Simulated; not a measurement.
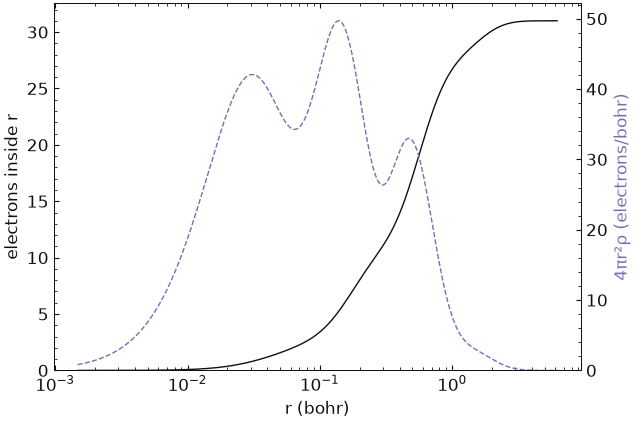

Se³⁺ (Z = 34, 31 electrons) in the configuration [Ar] 3d10 4s2 4p1. Computed with the in-house radial solver: scalar-relativistic Kohn-Sham, OLYP, spin-unpolarised, spherical densities, point nucleus.

The plot shows the number of electrons inside radius r (solid) and the radial density 4πr²ρ (dashed).

Read the plot.

The count levels off at 31 electrons. Half of them lie within 0.450 bohr, 90 % within 1.20 bohr and 99 % within 2.53 bohr. The radial density has minima at 0.0644 and 0.297 bohr, where the count stands at 2.1 and 11.0; these part the shells that the density resolves.

Timing: the run behind this needed 0.11 s (wall time) on one thread (processor not recorded).
